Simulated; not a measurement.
**GaPH₂ (triplet): one geometry, many settings at a displaced geometry (v2)**

Aim: run GaPH₂ (triplet) at one geometry under a spread of methods and options, and see what each costs and gives.

Program: an electronic-structure code, Gaussian basis. Level of theory: the settings change from run to run. These are calculated values, not measurements.

52 further runs of the same task are left out: 16 for a known fault of the program, 17 that didn't finish, 19 set aside as unsound or not needed.

## (1) What is computed

The geometry is a PBE0/def2-TZVP stationary point (not a proven minimum) with its atoms shifted at random (size 0.100 Å). No spin-orbit coupling is included. The filled d shell of Ga may be among the frozen orbitals whatever the setting's name suggests; the logs give the count.

4 atoms, charge 0, spin multiplicity 3.

Atoms are counted from 1 here; the program's logs count them from 0.

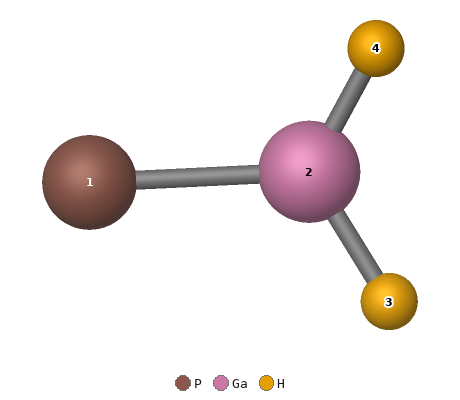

The structure; phosphorus brown, gallium pink, hydrogen amber; atoms are numbered from 1 in the order of the file.

## (2) MRCISD+Q(4,6)/6-31G

Input file in.yaml:

```yaml
crystal:
  periodic: [false, false, false]
  atoms:
    - {symbol: P, position_ang: [0.112836, -0.004670, 1.629067]}
    - {symbol: Ga, position_ang: [-0.052038, 0.003704, -0.681541]}
    - {symbol: H, position_ang: [0.024582, -1.393673, -1.467172]}
    - {symbol: H, position_ang: [0.107691, 1.280964, -1.448957]}
basis:
  gaussian: {orbitals: 6-31G, fitting: {mean_field: def2-universal-jkfit}}
magnetization: {spin_polarized: false, initial_magnetization: 2}
hamiltonian: {pseudopotentials: {relativity: scalar}}
correlation: {method: fic_mrcisd_q, electrons: outside_noble_gas, active_space: {window: {electrons: 4, orbitals: 6}}}
```

Run with:

```sh
$ dft run in.yaml --threads 1 --pin off --events-out ev --progress --plain --max-ram 2393MiB
```

Log:

```text
Functional definition: HF
  name "HF"
  cite "Fock, Z. Phys. 61, 126 (1930) doi:10.1007/BF01340294"
  parent pbe
[...]
430 factors; integrals over basis functions are off by at most 9.2e-2 eV
[...]
mean field -62061.08014665 eV, -2280.7026288783 hartree, gradient 2.1e-6 eV, S^2 2.000000; 0 other end points of the search recorded, 0 dependent functions left out
reference -62061.08014665 eV, -2280.7026288783 hartree; 25, 23 occupied and 21, 23 virtual orbitals, 430 factors
state -62061.57507982 eV, -2280.7208173368 hartree
contracted CI cycle   1: correlation 0.00000000 eV, 0.0000000000 hartree, residual 8.69e0 eV
contracted CI cycle   2: correlation -1.65106287 eV, -0.0606754413 hartree, residual 1.85e0 eV
contracted CI cycle   3: correlation -1.74062254 eV, -0.0639666984 hartree, residual 5.46e-1 eV
contracted CI cycle   4: correlation -1.74809066 eV, -0.0642411467 hartree, residual 1.59e-1 eV
contracted CI cycle   5: correlation -1.74878165 eV, -0.0642665404 hartree, residual 5.49e-2 eV
contracted CI cycle   6: correlation -1.74886620 eV, -0.0642696475 hartree, residual 1.98e-2 eV
contracted CI cycle   7: correlation -1.74887705 eV, -0.0642700460 hartree, residual 6.91e-3 eV
contracted CI cycle   8: correlation -1.74887832 eV, -0.0642700928 hartree, residual 2.38e-3 eV
contracted CI cycle   9: correlation -1.74887846 eV, -0.0642700980 hartree, residual 8.02e-4 eV
state -62061.57507982 eV, -2280.7208173368 hartree; corrected -62063.41384006 eV, -2280.7883905292 hartree
state -62061.56862634 eV, -2280.7205801760 hartree
contracted CI cycle   1: correlation 0.00000000 eV, 0.0000000000 hartree, residual 8.41e0 eV
contracted CI cycle   2: correlation -1.64301490 eV, -0.0603796839 hartree, residual 1.90e0 eV
contracted CI cycle   3: correlation -1.73079673 eV, -0.0636056066 hartree, residual 6.66e-1 eV
contracted CI cycle   4: correlation -1.74124906 eV, -0.0639897229 hartree, residual 2.21e-1 eV
contracted CI cycle   5: correlation -1.74242846 eV, -0.0640330647 hartree, residual 8.40e-2 eV
contracted CI cycle   6: correlation -1.74260660 eV, -0.0640396112 hartree, residual 3.66e-2 eV
contracted CI cycle   7: correlation -1.74264496 eV, -0.0640410211 hartree, residual 1.86e-2 eV
contracted CI cycle   8: correlation -1.74265575 eV, -0.0640414175 hartree, residual 1.08e-2 eV
contracted CI cycle   9: correlation -1.74265912 eV, -0.0640415415 hartree, residual 6.10e-3 eV
contracted CI cycle  10: correlation -1.74266008 eV, -0.0640415767 hartree, residual 3.10e-3 eV
contracted CI cycle  11: correlation -1.74266030 eV, -0.0640415849 hartree, residual 1.37e-3 eV
state -62061.56862634 eV, -2280.7205801760 hartree; corrected -62063.40768051 eV, -2280.7881641702 hartree
state -62061.57507982 eV, -2280.7208173368 hartree; corrected -62063.41384006 eV, -2280.7883905292 hartree
the orbitals are reached from a further start. From the first start the search ends at -62061.56860576 eV, -2280.7205794194 hartree
Total energy: -62063.41384006 eV, -2280.7883905292 hartree
Relativity: scalar
```

Wall time 13 s (1 thread of AMD EPYC, shared host).

From the report: 225 determinants; active occupations 1.97, 1.00, 0.99, 0.03, 0.01, 0.00.

## (3) CASCI(2,3)/6-31G

Input file in.yaml:

```yaml
crystal:
  periodic: [false, false, false]
  atoms:
    - {symbol: P, position_ang: [0.112836, -0.004670, 1.629067]}
    - {symbol: Ga, position_ang: [-0.052038, 0.003704, -0.681541]}
    - {symbol: H, position_ang: [0.024582, -1.393673, -1.467172]}
    - {symbol: H, position_ang: [0.107691, 1.280964, -1.448957]}
basis:
  gaussian: {orbitals: 6-31G}
magnetization: {spin_polarized: false, initial_magnetization: 2}
correlation: {active_space: {window: {electrons: 2, orbitals: 3}, fixed_orbitals: true}}
output: {forces: true}
```

Same command.

Log, cut to the lines that bear on the results:

```text
Functional definition: HF
  name "HF"
  cite "Fock, Z. Phys. 61, 126 (1930) doi:10.1007/BF01340294"
  parent pbe
[...]
455 factors; integrals over basis functions are off by at most 5.7e-4 eV
[...]
mean field -61626.77339751 eV, -2264.7421502311 hartree, gradient 1.9e-6 eV, S^2 2.000000; 2 other end points of the search recorded, 0 dependent functions left out
reference -61626.77339751 eV, -2264.7421502311 hartree; 25, 23 occupied and 21, 23 virtual orbitals, 455 factors
state -61626.77339751 eV, -2264.7421502311 hartree
[...]
Total energy: -61626.77339751 eV, -2264.7421502311 hartree
Atom 0 at     0.112836    -0.004670     1.629067 Å, force    -0.057756    -0.005591     1.060122 eV/Å
Atom 1 at    -0.052038     0.003704    -0.681541 Å, force     0.344916    -1.411103    -0.644180 eV/Å
Atom 2 at     0.024582    -1.393673    -1.467172 Å, force    -0.213421     0.250693     0.211069 eV/Å
Atom 3 at     0.107691     1.280964    -1.448957 Å, force    -0.073739     1.166000    -0.627011 eV/Å
Dipole moment:    -0.130290     0.054113    -0.300272 e Å
```

Run time: 3.6 s. Hardware: 1 thread of AMD EPYC, shared host.

From the report: 9 determinants; active occupations 1.00, 1.00, 0.00. With so small a space the active step adds no correlation: the energy is the mean field's.

## (4) BCCD(T) on UHF/cc-pVDZ

Input file in.yaml:

```yaml
crystal:
  periodic: [false, false, false]
  atoms:
    - {symbol: P, position_ang: [0.112836, -0.004670, 1.629067]}
    - {symbol: Ga, position_ang: [-0.052038, 0.003704, -0.681541]}
    - {symbol: H, position_ang: [0.024582, -1.393673, -1.467172]}
    - {symbol: H, position_ang: [0.107691, 1.280964, -1.448957]}
basis:
  gaussian: {orbitals: cc-pVDZ}
magnetization: {spin_polarized: true, initial_magnetization: 2}
correlation: {method: bccd_t, electrons: outside_noble_gas}
```

Launched as before.

Log, cut to the lines that bear on the results:

```text
Functional definition: HF
  name "HF"
  cite "Fock, Z. Phys. 61, 126 (1930) doi:10.1007/BF01340294"
  parent pbe
[...]
600 factors; integrals over basis functions are off by at most 8.1e-4 eV
[...]
mean field -61636.05567339 eV, -2265.0832675780 hartree, gradient 2.6e-6 eV, S^2 2.015612; 4 other end points of the search recorded, 0 dependent functions left out
determinant -61636.05567339 eV, -2265.0832675780 hartree, with singles and doubles -61640.78626527 eV, -2265.2571136232 hartree
determinant -61634.41279361 eV, -2265.0228928597 hartree, with singles and doubles -61639.33114582 eV, -2265.2036389696 hartree
determinant -61633.86240349 eV, -2265.0026663958 hartree, with singles and doubles -61638.68619909 eV, -2265.1799376145 hartree
19 core orbitals not correlated: weight in the atoms' cores, before any rotation towards them, 0.998 or more for the frozen orbitals, at most 0.002 for the correlated occupied ones
reference -61636.05567339 eV, -2265.0832675780 hartree; 6, 4 occupied and 30, 32 virtual orbitals, 600 factors
second order -3.76003829 eV of doubles, -0.00000000 eV of singles
cycle   1  -4.72708090 eV  change    3.5e-3 eV  update   3.3e-3
[...]
cycle   9  -4.72607916 eV  change    3.7e-6 eV  update   1.1e-5
perturbative correction -0.11291250 eV, -0.0041494579 hartree
Total energy: -61640.89466505 eV, -2265.2610972416 hartree
```

It took 13 s on 1 thread of AMD EPYC, shared host.

From the report: ⟨S²⟩ of the determinant 2.016 (pure triplet: 2.00); correlation -4.8390 eV; largest double amplitude 0.04.

## (5) CISD/6-31G

in.yaml: that of step 4 with these lines changed.

```diff
@@ -8,4 +8,5 @@
 basis:
-  gaussian: {orbitals: cc-pVDZ}
-magnetization: {spin_polarized: true, initial_magnetization: 2}
-correlation: {method: bccd_t, electrons: outside_noble_gas}
+  gaussian: {orbitals: 6-31G}
+magnetization: {spin_polarized: false, initial_magnetization: 2}
+correlation: {active_space: {ras: {orbitals: [9, 2, 21], electrons: 20, max_holes: 2, max_particles: 2}, fixed_orbitals: true}}
+output: {forces: true}
```

The command is unchanged.

Log, cut to the lines that bear on the results:

```text
Functional definition: HF
  name "HF"
  cite "Fock, Z. Phys. 61, 126 (1930) doi:10.1007/BF01340294"
  parent pbe
[...]
455 factors; integrals over basis functions are off by at most 5.7e-4 eV
[...]
mean field -61626.77339751 eV, -2264.7421502311 hartree, gradient 1.9e-6 eV, S^2 2.000000; 2 other end points of the search recorded, 0 dependent functions left out
reference -61626.77339751 eV, -2264.7421502311 hartree; 25, 23 occupied and 21, 23 virtual orbitals, 455 factors
state -61632.79567056 eV, -2264.9634646837 hartree
[...]
Total energy: -61632.79567056 eV, -2264.9634646837 hartree
Atom 0 at     0.112836    -0.004670     1.629067 Å, force    -0.044574    -0.006616     1.063825 eV/Å
Atom 1 at    -0.052038     0.003704    -0.681541 Å, force     0.283294    -1.335101    -0.568361 eV/Å
Atom 2 at     0.024582    -1.393673    -1.467172 Å, force    -0.188387     0.167093     0.151886 eV/Å
Atom 3 at     0.107691     1.280964    -1.448957 Å, force    -0.050333     1.174624    -0.647350 eV/Å
Dipole moment:    -0.112836     0.048957    -0.252918 e Å
```

Run time: 28 s. Hardware: 1 thread of AMD EPYC, shared host.

From the report: 304,936 determinants.

## (6) The runs in one table

Where basis and cores are those of an earlier UCCSDT(Q)/cc-pVDZ run (-61640.9277 eV), and the state is the same kind, the miss against it is given.

| level | correlated | functions | energy (eV) | from UCCSDT(Q) (meV) | time |
| --- | --- | --- | --- | --- | --- |
| MRCISD+Q(4,6)/6-31G (relativity set) | outside noble gas | 46 | -62063.4138 |  | 13 s |
| CASCI(2,3)/6-31G |  | 46 | -61626.7734 |  | 3.6 s |
| BCCD(T) on UHF/cc-pVDZ | outside noble gas | 55 | -61640.8947 | 33.1 | 13 s |
| CISD/6-31G | valence | 46 | -61632.7957 |  | 28 s |

## (7) What came out

| quantity | value |
| --- | --- |
| runs | 4 |
| quickest | CASCI(2,3)/6-31G, 3.6 s |
| slowest | CISD/6-31G, 28 s |

**Reading.** Total energies in different bases, with other cores or another treatment of relativity can't be set against each other. CISD/6-31G took 8 times as long as CASCI(2,3)/6-31G; the jobs differ in more than the method.
